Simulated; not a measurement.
**NaSe (doublet): wave-function methods side by side at distance Se1–Na2 = 2.604 Å, cc-pVDZ**

How much of the correlation energy of NaSe (doublet) does each wave-function method recover here?

The runs use an electronic-structure code, Gaussian basis; cc-pVDZ, core rule «outside noble gas», up to 19 orbitals frozen.

To be run: UHF; CCSD(T) on ROHF; CCSD(T) on UHF; BCCD(T) on ROHF; CISD; CCSDT(Q) on ROHF; CCSDT(Q) on UHF; CASSCF and MRCISD+Q, 3 electrons in 3 orbitals; CASSCF and NEVPT2, 3 electrons in 3 orbitals; Full CI; Full CI in the symmetry of the determinant.

55 further runs of the same task are left out: 40 for a known fault of the program, 10 that didn't finish, 5 set aside as unsound or not needed.

## (1) The geometry

The geometry derives from a PBE0/def2-TZVP stationary point (not a proven minimum). One bond is set to the value named and the two fragments are kept rigid. No spin-orbit coupling is included. The filled d shell of Se may be among the frozen orbitals whatever the setting's name suggests; the logs give the count.

2 atoms, charge 0, spin multiplicity 2.

Atoms are counted from 1 here; the program's logs count them from 0.

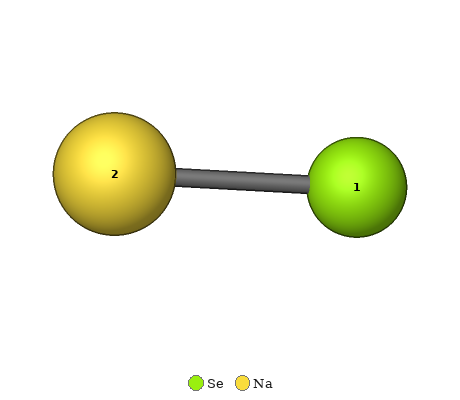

The structure; selenium green, sodium yellow; atoms are numbered from 1 in the order of the file.

In the tables R marks a restricted open-shell determinant and U an unrestricted one; 'pair' is the active space of 3 electrons in 3 orbitals; energies count from the table's Hartree-Fock row.

## (2) UHF

The input, in.yaml:

```yaml
crystal:
  periodic: [false, false, false]
  atoms:
    - {symbol: Se, position_ang: [0.000000, 0.000000, 0.000000]}
    - {symbol: Na, position_ang: [0.000000, 0.000000, 2.604000]}
basis:
  gaussian: {orbitals: cc-pVDZ}
magnetization: {spin_polarized: true, initial_magnetization: 1}
hamiltonian: {xc: hf}
output: {orbitals: {seedname: orbitals}}
```

Command:

```sh
> dft run in.yaml --threads 1 --pin off --events-out ev --progress --plain --max-ram 2393MiB
```

Output:

```text
Functional definition: HF
  name "HF"
  cite "Fock, Z. Phys. 61, 126 (1930) doi:10.1007/BF01340294"
  parent pbe
  exchange = exact_x
  correlation = 0
496 factors; integrals over basis functions are off by at most 2.5e-4 eV
mean field evaluation 1: about -69706.9064 eV, gradient 7.3e0 eV
mean field evaluation 2: about -69706.9186 eV, gradient 7.3e0 eV
mean field evaluation 4: about -69707.3895 eV, gradient 5.6e-1 eV
mean field evaluation 8: about -69707.3935 eV, gradient 1.7e-3 eV
mean field evaluation 16: about -69707.2041 eV, gradient 6.0e-1 eV
mean field evaluation 32: about -69703.7735 eV, gradient 1.9e0 eV
mean field evaluation 64: about -69707.3784 eV, gradient 5.1e-2 eV
mean field -69707.39354295 eV, -2561.6994633352 hartree, gradient 2.1e-5 eV, S^2 0.758055; 2 other end points of the search recorded, 0 dependent functions left out
reference -69707.39354295 eV, -2561.6994633352 hartree; 23, 22 occupied and 22, 23 virtual orbitals, 496 factors
Total energy: -69707.39354295 eV, -2561.6994633352 hartree
```

Run time: 1.7 s. Hardware: 1 thread of Arm Neoverse V1, shared host.

From the report: ⟨S²⟩ of the determinant 0.758 (pure doublet: 0.75).

## (3) CCSD(T) on ROHF

The input, in.yaml:

```yaml
crystal:
  periodic: [false, false, false]
  atoms:
    - {symbol: Se, position_ang: [0.000000, 0.000000, 0.000000]}
    - {symbol: Na, position_ang: [0.000000, 0.000000, 2.604000]}
basis:
  gaussian: {orbitals: cc-pVDZ}
magnetization: {spin_polarized: false, initial_magnetization: 1}
correlation: {method: ccsd_t, electrons: outside_noble_gas}
output: {forces: true}
```

The command is unchanged.

Output, shortened:

```text
Functional definition: HF
  name "HF"
  cite "Fock, Z. Phys. 61, 126 (1930) doi:10.1007/BF01340294"
  parent pbe
[...]
496 factors; integrals over basis functions are off by at most 2.5e-4 eV
[...]
mean field -69707.30616988 eV, -2561.6962524339 hartree, gradient 4.0e-6 eV, S^2 0.750000; 10 other end points of the search recorded, 0 dependent functions left out
[...]
determinant -69707.30616988 eV, -2561.6962524339 hartree, with singles and doubles -69710.36699222 eV, -2561.8087355804 hartree
determinant -69706.69658140 eV, -2561.6738504704 hartree, with singles and doubles -69709.75464272 eV, -2561.7862321511 hartree
19 core orbitals not correlated: weight in the atoms' cores, before any rotation towards them, 1.000 or more for the frozen orbitals, at most 0.000 for the correlated occupied ones
reference -69707.30616988 eV, -2561.6962524339 hartree; 4, 3 occupied and 22, 23 virtual orbitals, 496 factors
second order -2.61620648 eV of doubles, -0.05753984 eV of singles
cycle   1  -3.06036415 eV  change   -2.9e-2 eV  update   1.9e-2
[...]
cycle  15  -3.06803045 eV  change    3.6e-8 eV  update   1.5e-7
perturbative correction -0.05778001 eV, -0.0021233763 hartree
[...]
Total energy: -69710.43198034 eV, -2561.8111238495 hartree
Atom 0 at     0.000000     0.000000     0.000000 Å, force     0.000000    -0.000000    -0.275859 eV/Å
Atom 1 at     0.000000     0.000000     2.604000 Å, force    -0.000000    -0.000000     0.275859 eV/Å
Dipole moment:     0.000000    -0.000000     1.726764 e Å
```

Wall time 4.5 s (1 thread of Arm Neoverse V1, shared host).

From the report: correlation -3.1258 eV; T1 0.019; largest double amplitude 0.04.

## (4) CCSD(T) on UHF

in.yaml, as its differences from that of step 3:

```diff
@@ -7,3 +7,3 @@
   gaussian: {orbitals: cc-pVDZ}
-magnetization: {spin_polarized: false, initial_magnetization: 1}
+magnetization: {spin_polarized: true, initial_magnetization: 1}
 correlation: {method: ccsd_t, electrons: outside_noble_gas}
```

Same command.

Output, shortened:

```text
Functional definition: HF
  name "HF"
  cite "Fock, Z. Phys. 61, 126 (1930) doi:10.1007/BF01340294"
  parent pbe
[...]
496 factors; integrals over basis functions are off by at most 2.5e-4 eV
[...]
mean field -69707.39354295 eV, -2561.6994633352 hartree, gradient 7.7e-6 eV, S^2 0.758055; 17 other end points of the search recorded, 0 dependent functions left out
determinant -69707.39354295 eV, -2561.6994633352 hartree, with singles and doubles -69710.37354845 eV, -2561.8089765173 hartree
determinant -69706.78064582 eV, -2561.6769397811 hartree, with singles and doubles -69709.76005089 eV, -2561.7864308977 hartree
determinant -69705.51682766 eV, -2561.6304953200 hartree, with singles and doubles -69707.97968842 eV, -2561.7210037837 hartree
determinant -69705.02109799 eV, -2561.6122775909 hartree, with singles and doubles -69707.53540948 eV, -2561.7046768339 hartree
[...]
determinant -69704.77552824 eV, -2561.6032530691 hartree, with singles and doubles -69707.83676641 eV, -2561.7157514966 hartree
19 core orbitals not correlated: weight in the atoms' cores, before any rotation towards them, 1.000 or more for the frozen orbitals, at most 0.000 for the correlated occupied ones
reference -69707.39354295 eV, -2561.6994633352 hartree; 4, 3 occupied and 22, 23 virtual orbitals, 496 factors
second order -2.57788575 eV of doubles, -0.00000000 eV of singles
cycle   1  -2.98450506 eV  change   -4.3e-5 eV  update   8.9e-4
[...]
cycle  11  -2.98467879 eV  change   -2.7e-7 eV  update   1.5e-7
perturbative correction -0.05590293 eV, -0.0020543946 hartree
[...]
Total energy: -69710.43412467 eV, -2561.8112026522 hartree
Atom 0 at     0.000000     0.000000     0.000000 Å, force    -0.000000    -0.000000    -0.275790 eV/Å
Atom 1 at     0.000000     0.000000     2.604000 Å, force     0.000000    -0.000000     0.275791 eV/Å
Dipole moment:     0.000000    -0.000000     1.726963 e Å
```

Wall time 9.5 s (1 thread of Arm Neoverse V1, shared host).

From the report: ⟨S²⟩ of the determinant 0.758 (pure doublet: 0.75); correlation -3.0406 eV; T1 0.014; largest double amplitude 0.04.

## (5) BCCD(T) on ROHF

The input, in.yaml:

```yaml
crystal:
  periodic: [false, false, false]
  atoms:
    - {symbol: Se, position_ang: [0.000000, 0.000000, 0.000000]}
    - {symbol: Na, position_ang: [0.000000, 0.000000, 2.604000]}
basis:
  gaussian: {orbitals: cc-pVDZ}
magnetization: {spin_polarized: false, initial_magnetization: 1}
correlation: {method: bccd_t, electrons: outside_noble_gas}
```

Launched as before.

Output, shortened:

```text
Functional definition: HF
  name "HF"
  cite "Fock, Z. Phys. 61, 126 (1930) doi:10.1007/BF01340294"
  parent pbe
[...]
496 factors; integrals over basis functions are off by at most 2.5e-4 eV
[...]
mean field -69707.30616988 eV, -2561.6962524339 hartree, gradient 4.0e-6 eV, S^2 0.750000; 10 other end points of the search recorded, 0 dependent functions left out
[...]
determinant -69707.30616988 eV, -2561.6962524339 hartree, with singles and doubles -69710.36699222 eV, -2561.8087355804 hartree
determinant -69706.69658140 eV, -2561.6738504704 hartree, with singles and doubles -69709.75464272 eV, -2561.7862321511 hartree
19 core orbitals not correlated: weight in the atoms' cores, before any rotation towards them, 1.000 or more for the frozen orbitals, at most 0.000 for the correlated occupied ones
reference -69707.30616988 eV, -2561.6962524339 hartree; 4, 3 occupied and 22, 23 virtual orbitals, 496 factors
second order -2.61620648 eV of doubles, -0.05753984 eV of singles
cycle   1  -3.06236472 eV  change   -3.1e-2 eV  update   1.9e-2
[...]
cycle  10  -3.06737026 eV  change    1.4e-7 eV  update   6.6e-6
perturbative correction -0.05817931 eV, -0.0021380504 hartree
Total energy: -69710.43171945 eV, -2561.8111142621 hartree
```

Run time: 3.8 s. Hardware: 1 thread of Arm Neoverse V1, shared host.

From the report: correlation -3.1255 eV; largest double amplitude 0.04.

## (6) CISD

in.yaml, as its differences from that of step 5:

```diff
@@ -8,2 +8,2 @@
 magnetization: {spin_polarized: false, initial_magnetization: 1}
-correlation: {method: bccd_t, electrons: outside_noble_gas}
+correlation: {active_space: {ras: {orbitals: [3, 1, 22], electrons: 7, max_holes: 2, max_particles: 2}, fixed_orbitals: true}}
```

Same command.

Output:

```text
Functional definition: HF
  name "HF"
  cite "Fock, Z. Phys. 61, 126 (1930) doi:10.1007/BF01340294"
  parent pbe
  exchange = exact_x
  correlation = 0
496 factors; integrals over basis functions are off by at most 2.5e-4 eV
mean field evaluation 1: about -69706.9181 eV, gradient 8.9e0 eV
mean field evaluation 2: about -69706.9303 eV, gradient 8.9e0 eV
mean field evaluation 4: about -69707.3044 eV, gradient 4.8e-1 eV
mean field evaluation 8: about -69707.3062 eV, gradient 1.1e-3 eV
mean field evaluation 16: about -69707.3062 eV, gradient 1.5e-6 eV
mean field evaluation 32: about -69706.7486 eV, gradient 4.0e-1 eV
mean field -69707.30616988 eV, -2561.6962524339 hartree, gradient 4.0e-6 eV, S^2 0.750000; 10 other end points of the search recorded, 0 dependent functions left out
reference -69707.30616988 eV, -2561.6962524339 hartree; 23, 22 occupied and 22, 23 virtual orbitals, 496 factors
state -69710.26213526 eV, -2561.8048821581 hartree
Total energy: -69710.26213526 eV, -2561.8048821581 hartree
```

Run time: 2.1 s. Hardware: 1 thread of Arm Neoverse V1, shared host.

From the report: 3,204 determinants.

## (7) CCSDT(Q) on ROHF

in.yaml, as its differences from that of step 6:

```diff
@@ -8,2 +8,2 @@
 magnetization: {spin_polarized: false, initial_magnetization: 1}
-correlation: {active_space: {ras: {orbitals: [3, 1, 22], electrons: 7, max_holes: 2, max_particles: 2}, fixed_orbitals: true}}
+correlation: {method: ccsdt_q, electrons: outside_noble_gas}
```

The command is unchanged.

Output, shortened:

```text
Functional definition: HF
  name "HF"
  cite "Fock, Z. Phys. 61, 126 (1930) doi:10.1007/BF01340294"
  parent pbe
[...]
844 factors; integrals over basis functions are off by at most 1.1e-7 eV
[...]
mean field -69707.30632130 eV, -2561.6962579985 hartree, gradient 4.5e-6 eV, S^2 0.750000; 9 other end points of the search recorded, 0 dependent functions left out
[...]
determinant -69707.30632130 eV, -2561.6962579985 hartree, with singles and doubles -69710.36714672 eV, -2561.8087412580 hartree
determinant -69706.69672069 eV, -2561.6738555894 hartree, with singles and doubles -69709.75478701 eV, -2561.7862374538 hartree
19 core orbitals not correlated: weight in the atoms' cores, before any rotation towards them, 1.000 or more for the frozen orbitals, at most 0.000 for the correlated occupied ones
reference -69707.30632130 eV, -2561.6962579985 hartree; 4, 3 occupied and 22, 23 virtual orbitals, 844 factors
second order -2.61621018 eV of doubles, -0.05753963 eV of singles
cycle   1  -2.97736620 eV  change   -3.0e-1 eV  update   4.9e-2
[...]
cycle  22  -3.13690355 eV  change   -3.2e-7 eV  update   4.8e-7
perturbative correction -0.00541126 eV, -0.0001988603 hartree
Total energy: -69710.44863611 eV, -2561.8117359380 hartree
```

Wall time 8.5 s (1 thread of Arm Neoverse V1, shared host).

From the report: correlation -3.1423 eV; T1 0.021; largest double amplitude 0.04.

[end of part 1 of 2]
